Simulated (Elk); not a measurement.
# KF: ε₂ on two meshes of k-points

Carobbiite (KF), cubic, space group Fm3̄m (No. 225), a = 5.344 Å. Two runs with PBE in Elk differ in the mesh of k-points alone. The plot shows ε₂, with Lorentzian lines of 0.30 eV full width.

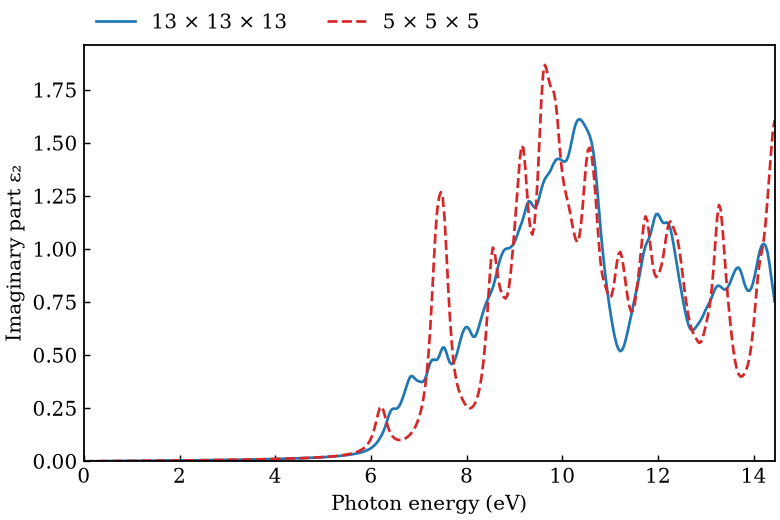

The two curves differ by up to 46 % of the tallest peak. The coarse mesh has peaks at 7.5 and 11.2 eV where the fine one gives less than two thirds of the height. With few points each transition shows as a line of its own, so such peaks belong largely to the sampling, not to the crystal. The dielectric constant ε∞ is less sensitive: 1.99 on both meshes.

Values given without a source come from calculations.

Measured cost of this study's runs, whether or not they are used above (Elk, PBE, LAPW, KF, 2 atoms), all on 4 threads of Intel Xeon Platinum 8259CL at 2.50GHz (Skylake/Cascade Lake), shared host:

| run | k-mesh | wall time |
| --- | --- | --- |
| SCF | 5×5×5 | 5.6 s |
| independent-particle spectrum | 5×5×5 | 0.38 s |
| SCF | 13×13×13 | 12 s |
| independent-particle spectrum | 13×13×13 | 2.6 s |

Each time is that of one step. Some steps read the files of earlier runs, which need not all be listed here.
